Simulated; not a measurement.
# Te_O in Li₂O by PBEsol and r²SCAN

Te on an O site (Te_O) in Li₂O (Fm3̄m), in a supercell of 81 atoms, run with PBEsol and with r²SCAN, both on PBEsol geometries, the first with 2 × 2 × 2 k-points, the second with 1 × 1 × 1 k-points. Chemical potentials are those of the pure elements in each functional. For O that is the O-rich limit. Other conditions shift all charge states alike, by an amount that depends on the compounds of Te too. Each panel has its own valence edge at zero. The table lists the levels that lie inside the gap in both.

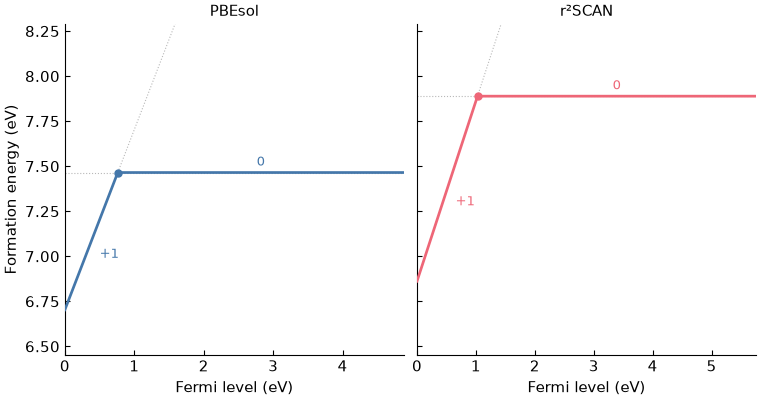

| level above the valence edge (eV) | PBEsol | r²SCAN |
| --- | --- | --- |
| ε(+1/0) | 0.76 | 1.03 |
| gap | 4.88 | 5.75 |

The gap opens from 4.88 eV in PBEsol to 5.75 eV in r²SCAN. Through the gap the lowest state goes +1 → 0 in both. ε(+1/0) moves up by 0.26 eV, counted from each one's valence edge. Under these conditions the neutral defect costs 7.46 eV in PBEsol and 7.89 eV in r²SCAN. The k-points differ too, so differences of a tenth of an eV needn't come from the functional. Charge states from +1 to −1 were run. Charges whose carriers would sit in a band of the host aren't drawn. Dotted lines continue the other charge states.

Values given without a source come from calculations.

Wall times in the study that this comes from, which may hold more runs than are used here, all on 4 threads of Arm Neoverse V1, shared host:

| run | level | formula | atoms | charge | k-mesh | cutoff | runs | wall time |
| --- | --- | --- | --- | --- | --- | --- | --- | --- |
| relaxation of atoms | PBEsol, spin-polarised | Li54TeO26 | 81 | -1 | 1×1×1 | 420 eV | 1 | 3.3 min |
| relaxation of atoms | PBEsol | Li54TeO26 | 81 | 0 | 1×1×1 | 420 eV | 1 | 52 s |
| relaxation of atoms | PBEsol, spin-polarised | Li54TeO26 | 81 | +1 | 1×1×1 | 420 eV | 1 | 2.5 min |
| relaxation of atoms and bands | PBEsol | Li2O | 3 | 0 | 3×3×3 | 420 eV | 1 | 0.98 s |
| SCF and fields at the nuclei, from a saved state | PBEsol, spin-polarised | Li54TeO26 | 81 | -1 | 2×2×2 | 420 eV | 1 | 2.9 min |
| SCF, from a saved state | PBEsol | Li54TeO26 | 81 | 0 | 2×2×2 | 420 eV | 3 | 48 to 67 s each |
| SCF and fields at the nuclei, from a saved state | PBEsol, spin-polarised | Li54TeO26 | 81 | +1 | 2×2×2 | 420 eV | 1 | 2.6 min |
| SCF and bands | PBEsol | Li2O | 3 | 0 | 6×6×6 | 420 eV | 1 | 1 s |
| place-levels (post-processing) | PBEsol | Li54TeO26 | 81 | 0 | – | – | 1 | 0.42 s |
| SCF and fields at the nuclei | r2SCAN, spin-polarised | Li54TeO26 | 81 | -1 | 1×1×1 | 500 eV | 1 | 95 s |
| SCF | r2SCAN | Li54TeO26 | 81 | 0 | 1×1×1 | 500 eV | 1 | 29 s |
| SCF and fields at the nuclei | r2SCAN, spin-polarised | Li54TeO26 | 81 | +1 | 1×1×1 | 500 eV | 1 | 100 s |
| SCF and bands | r2SCAN | Li2O | 3 | 0 | 3×3×3 | 500 eV | 1 | 1.4 s |
| place-levels (post-processing) | r2SCAN | Li54TeO26 | 81 | 0 | – | – | 1 | 0.24 s |

Each time is that of one step. Some steps read the files of earlier runs, which need not all be listed here.
